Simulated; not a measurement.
**Mn3Si: exchange against strain, a fit and a prediction**

One exchange coupling of Mn3Si was computed for several values of isotropic strain. Fit a simple law to all rows but one, and predict the row left out.

Calculated with an electronic-structure code; PBEsol; plane-wave spin-polarised DFT, collinear, PAW, exchange couplings from one run's states; PAW set soft_1.

### 1. The structure

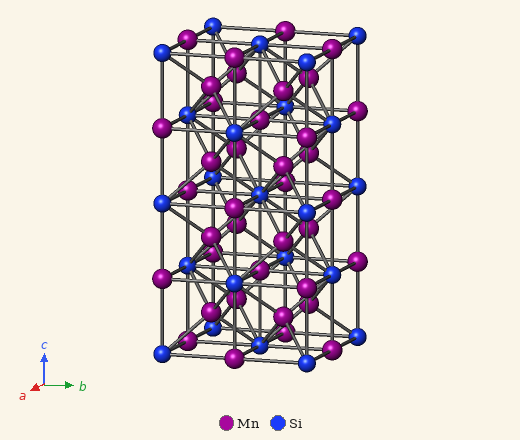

The cell as given, slightly off an axis (manganese purple, silicon blue). 1×1×2 cells are drawn. This picture shows the conventional cell, with its axes. Some periodic images of atoms are drawn too.

### 2. The reference run

Input file input.yaml:

```yaml
crystal:
  lattice:
    - [0.0, 2.861, 2.861]
    - [2.861, 0.0, 2.861]
    - [2.861, 2.861, 0.0]
  atoms:
    - { symbol: Mn, position: [0.5, 0.5, 0.5], spin: 2.5 }
    - { symbol: Mn, position: [0.25, 0.25, 0.25], spin: -0.8 }
    - { symbol: Mn, position: [0.75, 0.75, 0.75], spin: -0.8 }
    - { symbol: Si, position: [0.0, 0.0, 0.0] }
magnetization:
  spin_polarized: true
kpoints:
  mp_grid: { grid: [12, 12, 12] }
  band_path:
    path:
      - [0.0, 0.0, 0.0]
      - [0.5, 0.0, 0.5]
      - [0.625, 0.25, 0.625]
      - [0.375, 0.375, 0.75]
      - [0.0, 0.0, 0.0]
      - [0.5, 0.5, 0.5]
      - [0.5, 0.25, 0.75]
    npoints: 11
hamiltonian:
  xc: pbesol
  pseudopotentials: { kind: paw, paw: { folder: soft_1 }, xc_functional: pbe }
scf:
  occupations: { method: fermi_dirac, width: 0.1 }
  lower_state_search: "off"
output:
  write_bands: true
  eigenstates:
    nscf_kmesh: { grid: [12, 12, 12] }
    top_band: c50
    exchange_couplings: { magnetic: [{ species: Mn }] }
checkpoint:
  read: ground.run
```

On the command line:

```bash
$ dft run input.yaml --threads 4 --pin off --max-ram 8192MiB --backend cpu --events-out ev --progress --plain --runs-dir out
```

Numbers of over 12 decimals in the logs are rounded to 6 here.

The program printed:

```text
[...]
k-point 0 ↑: bands = [... 21 lower, 16.8974, 16.8974, 17.7425, 17.7425, 17.7425, 18.2683, 18.2683, 20.3855, ... 3 higher]
  k-point 1 ↑: bands = [... 21 lower, 16.8826, 16.8826, 17.6105, 17.6567, 17.6567, 18.2565, 18.2565, 20.4408, ... 3 higher]
  k-point 2 ↑: bands = [... 21 lower, 16.8390, 16.8390, 17.3386, 17.4468, 17.4468, 18.1909, 18.1909, 20.4094, ... 3 higher]
  k-point 71 ↓: bands = [... 21 lower, 15.5238, 16.0369, 16.2818, 17.9712, 17.9712, 18.1059, 18.1059, 18.3970, ... 3 higher]
[key lines of the parts left out:]
SCF converged after 3 iterations
Magnetization: 1.0475 μB (25.0237 up, 23.9763 down)
Free energy (F): -12229.115477 eV
Fermi energy:    17.002078 eV
```

Run time: 6.3 min. Hardware: 4 threads of Arm Neoverse V2, shared host; peak memory 1.8 GiB; 25 min of CPU time.

The state is ferrimagnetic, the couplings are taken by the formula for constrained moments, and E = −Σ J_ij e_i·e_j over ordered pairs of unit vectors. The series follows the Mn–Mn pairs at 2.48 Å that are the strongest in this run. The other runs scale the cell and the atoms with it by 1 + ε, without relaxing, and converge the same order anew.

### 3. The series

| strain ε (%) | J (meV) | mean-field temperature (K) | largest moment (μB) | cheapest rotation on the mesh | gap |
| --- | --- | --- | --- | --- | --- |
| -4 | -0.643 | 175 | 1.82 | negative | none |
| -2 | -2.562 | 149 | 2.19 | negative | none |
| -1 | -3.675 | 150 | 2.35 | negative | none |
| 0 | -4.756 | 154 | 2.50 | negative | none |
| +1 | ? | ? | ? | ? | ? |
| +2 | -6.599 | 186 | 2.77 | negative | none |
| +4 | -7.553 | 202 | 3.00 | not negative | none |

The cheapest rotation is the lowest energy of a small turn of the moments; a negative one marks a state that is not the lowest by its couplings. Wanted: J at strain ε = +1 %.

### 4. The fit

J is a net of several terms, and no law is assured; as a first guess try a power of the distance, |J| ∝ d^(−n), a straight line of ln|J| against ln(1 + ε): ln|J| = a + b ln(1 + ε), with n = −b.

| x = ln(1 + ε) | y = ln\|J\| | x − x̄ | y − ȳ | fit |
| --- | --- | --- | --- | --- |
| -0.04082 | -0.4416 | -0.0388 | -1.65 | 0.09698 |
| -0.02020 | 0.9408 | -0.0182 | -0.271 | 0.6891 |
| -0.01005 | 1.302 | -0.00804 | 0.0901 | 0.9806 |
| 0 | 1.559 | 0.00201 | 0.348 | 1.269 |
| 0.01980 | 1.887 | 0.0218 | 0.675 | 1.838 |
| 0.03922 | 2.022 | 0.0412 | 0.810 | 2.395 |

With x̄ = -0.002009 and ȳ = 1.212, least squares gives b = Σ(x − x̄)(y − ȳ)/Σ(x − x̄)² = 28.71 and a = ȳ − b x̄ = 1.269. At x = 0.009950 the line gives y = 1.555, so J = -4.73 meV.

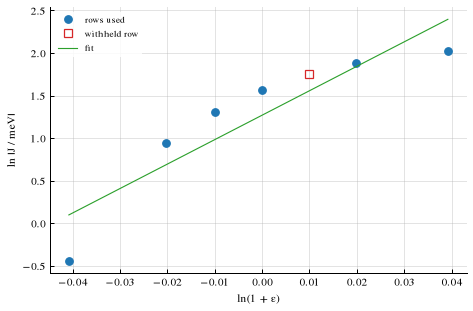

The straight-line fit, with the withheld run beside it.

### 5. Outcome

```yaml
j_predicted_by_the_fit: -4.73 meV
j_of_the_withheld_run: -5.75 meV
mean_field_temperature_of_the_withheld_run: 171 K
largest_moment_of_the_withheld_run: 2.64 μB
its_cheapest_rotation_and_gap: negative, none
```

The fit predicts -4.73 meV, and the withheld run gave -5.75 meV: a miss of 18 %. The line holds the rows used within 72 % of J, so this law does not describe the series. No exponent is read from so poor a fit. In 6 of the 7 runs the program gave no Tyablikov temperature (state not lowest). At -4 and -2 another pair is stronger than the one followed. Where the cheapest rotation is negative the state is not the lowest by its own couplings, or nearly so, and the mean-field temperature can be that of another order; the fit is made on J alone.

Caveats: Computed site moments are counted inside spheres whose size follows the cell. Atoms were strained with the cell and not relaxed. Temperatures are mean-field values for classical spins, which lie above the model's own transition. Against total energies, these couplings put the other orders at 5.4 meV («antiferro q=(0,0,1/2) +−−+−+», self-consistent 5.2) a magnetic atom above «ferri +−−» (free energies at a smearing of 0.1 eV; pairs out to 7.4 Å, the last 1 Å of which moves the sums by up to 2.1 meV; q in fractions of the reciprocal vectors of the smallest cell). The cell is a database entry; whether it is the phase that this substance takes at low temperature was not checked, so the results belong to this structure alone. The program's own search for lower states was off in the run that this rests on.

[Logs and program files are shortened in this print: banners, set-up blocks, solver, clock and traceback lines can be left out without a mark of their own.]

[Logs are printed without paths, hosts, clocks, repeated set-up lines and the standing remarks that a program may print on its own settings, such as how far it seeks lower states.]

[Hosts, paths, dates, database ids (printed as entryN), source tags and the programs' standing remarks are cut or masked in the printed files.]

[Where a cell is said to come from a database of computed structures, the database is the Materials Project.]
